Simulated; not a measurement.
Geometry relaxation of Zn3H6O6 (charge +1) (part 1 of 2)

System: Zn3H6O6, charge +1, multiplicity 2.
Method: UKS r2SCAN-D4/def2-SVP.

The geometry: r2SCAN-D4/def2-SVP start. Figures and captions count atoms from 1; the log counts them from 0 in places.

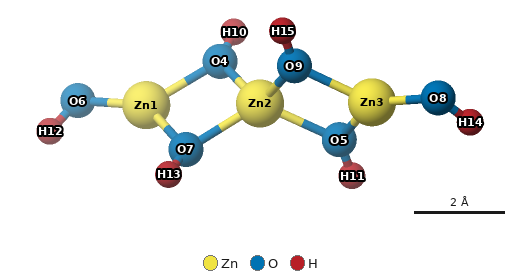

**Figure 1.** The structure as given in the input (ball-and-stick view, seen at a tilt; atoms are numbered from 1 in the order of the input). Sticks mark near contacts. Bond lengths as drawn: H–O 0.96 to 0.97 Å and O–Zn 1.79 to 1.95 Å.

## Summary

```csv
quantity,value
outcome,converged
total energy,−157600.2480 eV
mean-field energy,−157600.1549 eV
dispersion energy,−0.0931 eV
⟨S²⟩,0.754
HOMO (either spin),−10.22 eV
LUMO (either spin),−10.15 eV
largest force (length of the vector) at the end,0.019 eV/Å
hardware,"2 CPU threads and a GPU, shared host"
wall time,31 s (CPU time 46 s)
peak memory,0.92 GiB
```

## The input
```yaml
crystal:
  periodic: [false, false, false]
  atoms:
    - {symbol: Zn, position_ang: [-0.309058, 1.874820, -2.216781]}
    - {symbol: Zn, position_ang: [0.064921, 0.012925, 0.000586]}
    - {symbol: Zn, position_ang: [0.386039, -1.809456, 2.256699]}
    - {symbol: O, position_ang: [1.123345, 0.976865, -1.311056]}
    - {symbol: O, position_ang: [0.130932, -1.903648, 0.351120]}
    - {symbol: O, position_ang: [-0.402511, 3.045280, -3.572468]}
    - {symbol: O, position_ang: [-1.388177, 0.882327, -0.968441]}
    - {symbol: O, position_ang: [0.587078, -2.820438, 3.724357]}
    - {symbol: O, position_ang: [0.340442, 0.080798, 1.924408]}
    - {symbol: H, position_ang: [2.054734, 0.936116, -1.543302]}
    - {symbol: H, position_ang: [-0.211761, -2.631054, -0.175830]}
    - {symbol: H, position_ang: [-1.314238, 3.274587, -3.790745]}
    - {symbol: H, position_ang: [-2.292538, 1.052981, -0.690547]}
    - {symbol: H, position_ang: [0.582631, -3.763205, 3.517836]}
    - {symbol: H, position_ang: [0.648161, 0.791102, 2.494174]}
basis:
  gaussian: {orbitals: def2-SVP}
total_charge: 1
magnetization: {spin_polarized: true, initial_magnetization: 1}
hamiltonian: {xc: r2scan, dispersion: d4}
scf: {lower_state_search: "off"}
output: {orbitals: {seedname: orbitals}}
relax: {f_tol: 0.03, max_steps: 70}
```

Command:
```bash
dft run in.yaml --threads 2 --pin off --events-out ev --progress --plain --max-ram 32768MiB --backend cuda --devices 0, --max-vram 18GiB
```

## Output
```
Functional definition: r2SCAN
  name "r2SCAN"
  cite "Furness, Kaplan, Ning, Perdew & Sun, J. Phys. Chem. Lett. 11, 8208 (2020) doi:10.1021/acs.jpclett.0c02405"
  cite "Furness, Kaplan, Ning, Perdew & Sun, J. Phys. Chem. Lett. 11, 9248 (2020) doi:10.1021/acs.jpclett.0c03077"
  parent r2scan
  parameter k0 = 0.174
  parameter k1 = 0.065
  parameter a1 = 4.9479
  exchange = r2scan_x(k0 = k0, k1 = k1, a1 = a1)
  correlation = r2scan_c
these checks for a lower state are left out or cut short: stability, starts, cluster_reference, orbital_swaps, neighbouring_geometries, increment
2280 factors; their error is unknown
mean field evaluation 1: about -157536.6135 eV, gradient 1.3e2 eV
mean field evaluation 2: about -157131.5364 eV, gradient 2.6e2 eV
mean field evaluation 4: about -157590.3572 eV, gradient 4.5e1 eV
mean field evaluation 8: about -157596.4497 eV, gradient 2.1e1 eV
mean field evaluation 16: about -157600.0383 eV, gradient 4.3e-1 eV
mean field -157599.94497440 eV, -5791.6911527296 hartree, gradient 2.7e-6 eV, S^2 0.754161; 0 other end points of the search recorded, 0 dependent functions left out
the calculation of the forces begins
reference -157599.94501051 eV, -5791.6911540569 hartree; 72, 71 occupied and 135, 136 virtual orbitals, 2280 factors
relax step   1: F+E_penalty+E_count = -157600.03822377 eV  Δ(F+E_penalty+E_count) = +0.000e0 eV  max|allowed force component| = 8.920e-1 eV/Å  Δτ_max = 0.0000 Å  (51 SCF iters, accepted)
these checks for a lower state are left out or cut short: stability, starts, cluster_reference, orbital_swaps, neighbouring_geometries, increment
2280 factors; their error is unknown
mean field -157600.00766102 eV, -5791.6934564204 hartree, gradient 6.7e-6 eV, S^2 0.754275; 0 other end points of the search recorded, 0 dependent functions left out
[... from here on the field's lines of each further geometry are left out, up to the last ...]
relax step   2: F+E_penalty+E_count = -157600.10079757 eV  Δ(F+E_penalty+E_count) = -6.257e-2 eV  max|allowed force component| = 1.254e0 eV/Å  Δτ_max = 0.1393 Å  (33 SCF iters, accepted)
relax step   3: F+E_penalty+E_count = -157600.08017382 eV  Δ(F+E_penalty+E_count) = +2.062e-2 eV  max|allowed force component| = 2.131e0 eV/Å  Δτ_max = 0.1915 Å  (34 SCF iters, rejected (line search))
relax step   4: F+E_penalty+E_count = -157600.14928856 eV  Δ(F+E_penalty+E_count) = -4.849e-2 eV  max|allowed force component| = 6.650e-1 eV/Å  Δτ_max = 0.0957 Å  (33 SCF iters, accepted)
relax step   5: F+E_penalty+E_count = -157600.18657117 eV  Δ(F+E_penalty+E_count) = -3.728e-2 eV  max|allowed force component| = 2.786e-1 eV/Å  Δτ_max = 0.1000 Å  (32 SCF iters, accepted)
relax step   6: F+E_penalty+E_count = -157600.21774446 eV  Δ(F+E_penalty+E_count) = -3.117e-2 eV  max|allowed force component| = 2.825e-1 eV/Å  Δτ_max = 0.1500 Å  (32 SCF iters, accepted)
relax step   7: F+E_penalty+E_count = -157600.22376727 eV  Δ(F+E_penalty+E_count) = -6.023e-3 eV  max|allowed force component| = 1.850e-1 eV/Å  Δτ_max = 0.2000 Å  (37 SCF iters, accepted)
relax step   8: F+E_penalty+E_count = -157600.24013692 eV  Δ(F+E_penalty+E_count) = -1.637e-2 eV  max|allowed force component| = 4.825e-2 eV/Å  Δτ_max = 0.1654 Å  (36 SCF iters, accepted)
relax step   9: F+E_penalty+E_count = -157600.23934970 eV  Δ(F+E_penalty+E_count) = +7.872e-4 eV  max|allowed force component| = 7.854e-2 eV/Å  Δτ_max = 0.1289 Å  (31 SCF iters, rejected (line search))
relax step  10: F+E_penalty+E_count = -157600.24644416 eV  Δ(F+E_penalty+E_count) = -6.307e-3 eV  max|allowed force component| = 1.051e-1 eV/Å  Δτ_max = 0.0630 Å  (30 SCF iters, accepted)
relax step  11: F+E_penalty+E_count = -157600.24731963 eV  Δ(F+E_penalty+E_count) = -8.755e-4 eV  max|allowed force component| = 1.381e-2 eV/Å  Δτ_max = 0.0351 Å  (28 SCF iters, accepted)
relax step  12: F+E_penalty+E_count = -157600.24722376 eV  Δ(F+E_penalty+E_count) = +9.587e-5 eV  max|allowed force component| = 9.929e-2 eV/Å  Δτ_max = 0.0459 Å  (27 SCF iters, rejected (line search))
relax step  13: F+E_penalty+E_count = -157600.24756876 eV  Δ(F+E_penalty+E_count) = -2.491e-4 eV  max|allowed force component| = 5.046e-2 eV/Å  Δτ_max = 0.0227 Å  (27 SCF iters, accepted)
the calculation of the forces begins
reference -157600.15488993 eV, -5791.6988669830 hartree; 72, 71 occupied and 135, 136 virtual orbitals, 2280 factors
relax step  14: F+E_penalty+E_count = -157600.24790140 eV  Δ(F+E_penalty+E_count) = -3.326e-4 eV  max|allowed force component| = 3.347e-2 eV/Å  Δτ_max = 0.0538 Å  (27 SCF iters, accepted)
these checks for a lower state are left out or cut short: stability, starts, cluster_reference, orbital_swaps, neighbouring_geometries, increment
2280 factors; their error is unknown
mean field -157600.15488147 eV, -5791.6988666723 hartree, gradient 4.1e-6 eV, S^2 0.753857; 0 other end points of the search recorded, 0 dependent functions left out
the calculation of the forces begins
reference -157600.15491713 eV, -5791.6988679828 hartree; 72, 71 occupied and 135, 136 virtual orbitals, 2280 factors
relax step  15: F+E_penalty+E_count = -157600.24794049 eV  Δ(F+E_penalty+E_count) = -3.908e-5 eV  max|allowed force component| = 1.823e-2 eV/Å  Δτ_max = 0.0086 Å  (21 SCF iters, accepted)
```

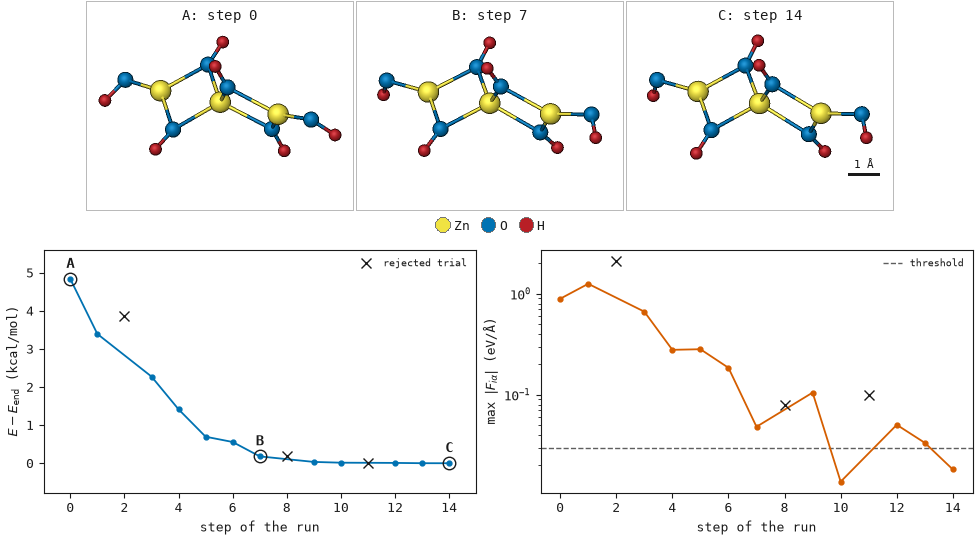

**Figure 2.** Frames of the relaxation (ball-and-stick view, seen at a tilt) above the curves, on which the letters mark them (the first geometry is step 0 here and step 1 in the log).

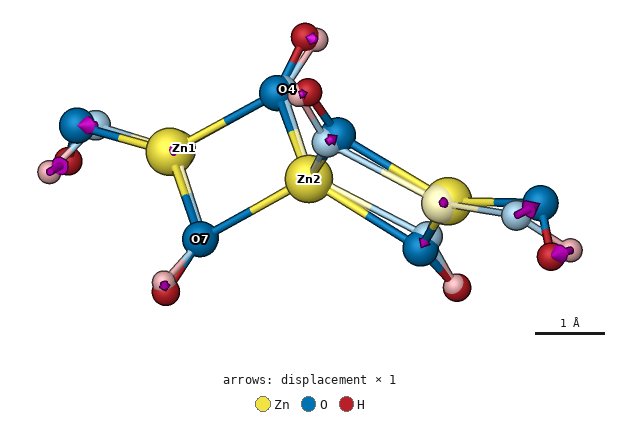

**Figure 3.** Start (faint) and end (solid) with the displacements as pink arrows, at true length (ball-and-stick view, seen at a tilt). The two geometries are laid on each other by the best rigid fit. The largest moves after the best rigid fit, 0.57 Å, are those of H12 and H14. By element the largest moves are H 0.57 Å, O 0.49 Å, Zn 0.14 Å. Among the contacts that change: Zn1–O7 1.926 → 1.895 Å, Zn1–O4 1.918 → 1.893 Å, Zn1–O6 1.793 → 1.818 Å, Zn2–O4 1.942 → 1.949 Å. Among the angles that change: Zn3–O8–H14 112.0° → 120.9°, O4–Zn2–O5 126.2° → 131.3°, O4–Zn2–O9 125.0° → 120.7°. Over 14 geometry steps the energy falls by 4.84 kcal/mol. Largest force component: 0.89 eV/Å at the start, 0.018 eV/Å at the end. The line search rejected the trial steps at points 2, 8, 11 (counted from 0) and went back. (Atoms are counted from 1 in the order of the input.)

```
Total energy: -157600.24797615 eV, -5791.7022878385 hartree
Atom 0 at    -0.384614     1.935669    -2.138589 Å, force     0.001196    -0.006408    -0.005031 eV/Å
Atom 1 at     0.014274     0.011069     0.006652 Å, force    -0.001220    -0.004659    -0.002330 eV/Å
Atom 2 at     0.472001    -1.875952     2.173664 Å, force     0.000593    -0.000736    -0.001625 eV/Å
Atom 3 at     1.047794     1.035857    -1.289307 Å, force     0.004600     0.002253     0.002762 eV/Å
Atom 4 at    -0.072436    -1.906174     0.358824 Å, force    -0.002256    -0.017195    -0.004973 eV/Å
Atom 5 at    -0.580613     3.279346    -3.347426 Å, force     0.004542     0.003322     0.014108 eV/Å
Atom 6 at    -1.435187     0.914692    -0.936582 Å, force    -0.017724     0.006661     0.000691 eV/Å
Atom 7 at     0.958001    -3.035772     3.486553 Å, force    -0.006778    -0.002755     0.003940 eV/Å
Atom 8 at     0.514910    -0.005216     1.890205 Å, force     0.000248     0.002149    -0.000770 eV/Å
Atom 9 at     1.994952     1.102456    -1.457085 Å, force    -0.004911     0.002483     0.000384 eV/Å
Atom 10 at    -0.207860    -2.662444    -0.224238 Å, force     0.002266     0.015884     0.007596 eV/Å
Atom 11 at    -0.972397     3.113049    -4.219945 Å, force    -0.004925    -0.001849    -0.012770 eV/Å
Atom 12 at    -2.384590     0.954292    -0.771293 Å, force     0.018228    -0.001120     0.000697 eV/Å
Atom 13 at     0.292399    -3.560188     3.961121 Å, force     0.005960     0.002635    -0.002477 eV/Å
Atom 14 at     0.743366     0.699316     2.507457 Å, force     0.000181    -0.000665    -0.000202 eV/Å
Dipole moment:    -0.382176    -0.249318    -0.141916 e Å
Checks for a lower state left out: stability, starts, cluster_reference, orbital_swaps, neighbouring_geometries, increment
```

## Trajectory as extended XYZ (Å, eV, eV/Å), 15 frames, from step=1 to step=15
```
15
Properties=species:S:1:pos:R:3:forces:R:3 step=1 energy=-157600.03822
Zn   -0.3091    1.8748   -2.2168    0.2080  -0.8373   0.8698
Zn    0.0649    0.0129    0.0006   -0.0048  -0.0091   0.0116
Zn    0.3860   -1.8095    2.2567   -0.1356   0.7922  -0.8920
O     1.1233    0.9769   -1.3111   -0.3607   0.0928  -0.1346
O     0.1309   -1.9036    0.3511    0.0789   0.1069   0.3937
O    -0.4025    3.0453   -3.5725    0.1121   0.3644  -0.2094
O    -1.3882    0.8823   -0.9684    0.3218   0.2506  -0.1983
O     0.5871   -2.8204    3.7244    0.1096  -0.1106   0.3957
O     0.3404    0.0808    1.9244   -0.0498  -0.3703  -0.0415
H     2.0547    0.9361   -1.5433    0.1942   0.0031  -0.0318
H    -0.2118   -2.6311   -0.1758   -0.0436  -0.1309  -0.1082
H    -1.3142    3.2746   -3.7907   -0.3061   0.1799  -0.3586
H    -2.2925    1.0530   -0.6905   -0.1641  -0.0144   0.0262
H     0.5826   -3.7632    3.5178   -0.0119  -0.4617   0.1727
H     0.6482    0.7911    2.4942    0.0520   0.1444   0.1047
15
Properties=species:S:1:pos:R:3:forces:R:3 step=2 energy=-157600.10080
Zn   -0.3098    1.8864   -2.1993    0.1675  -0.4518   0.4734
Zn    0.0643    0.0154    0.0040    0.0164  -0.0223   0.0224
Zn    0.3928   -1.8086    2.2491   -0.0665   0.4435  -0.4716
O     1.1183    0.9794   -1.3129   -0.1520   0.0752  -0.1210
O     0.1243   -1.9020    0.3555   -0.0257   0.0034   0.1925
O    -0.4092    3.1247   -3.5190   -1.2544   0.2727  -0.5236
O    -1.3843    0.9003   -0.9591    0.1165   0.1829  -0.1168
O     0.6342   -2.8389    3.7193    0.0319  -0.4819   0.0674
O     0.3489    0.0756    1.9272    0.0265  -0.1720   0.0251
H     2.0545    0.9504   -1.5399    0.0306   0.0018  -0.0007
H    -0.2120   -2.6330   -0.1755    0.0214  -0.0224  -0.0295
H    -1.3237    3.2038   -3.9103    1.1168  -0.0231   0.2607
H    -2.2963    1.0577   -0.6896   -0.0357  -0.0197  -0.0074
H     0.5313   -3.7961    3.5529    0.0179   0.1790   0.2079
H     0.6665    0.7849    2.4976   -0.0113   0.0349   0.0212
15
Properties=species:S:1:pos:R:3:forces:R:3 step=3 energy=-157600.08017 accepted=F
Zn   -0.3226    1.9069   -2.1683    0.1115  -0.0191   0.0631
Zn    0.0609    0.0200    0.0093    0.0205  -0.0354   0.0358
Zn    0.4066   -1.8117    2.2357    0.0104   0.0742  -0.0172
O     1.1041    0.9906   -1.3142   -0.0008   0.0344  -0.0722
O     0.1115   -1.8993    0.3578   -0.0928  -0.0506   0.0101
O    -0.4450    3.2135   -3.4498   -2.1306  -0.3863  -1.3592
O    -1.3878    0.9233   -0.9409   -0.0313   0.0779  -0.0208
O     0.6956   -2.8665    3.7067   -0.1440  -0.6293  -0.2005
O     0.3643    0.0656    1.9308    0.0719  -0.0118   0.0400
H     2.0404    0.9674   -1.5462   -0.0325   0.0029   0.0120
H    -0.2080   -2.6340   -0.1804    0.0557   0.0313   0.0118
H    -1.2704    3.1031   -4.0642    2.0483   0.3373   1.3653
H    -2.3045    1.0682   -0.6766    0.0210  -0.0094  -0.0232
H     0.4740   -3.8202    3.5944    0.1369   0.5977   0.1693
H     0.6809    0.7731    2.5058   -0.0443  -0.0140  -0.0144
```

Hardware used: one NVIDIA H100 GPU, with 2 threads of AMD EPYC 7R13. The machine and GPU were shared with other jobs. The program was a development build.
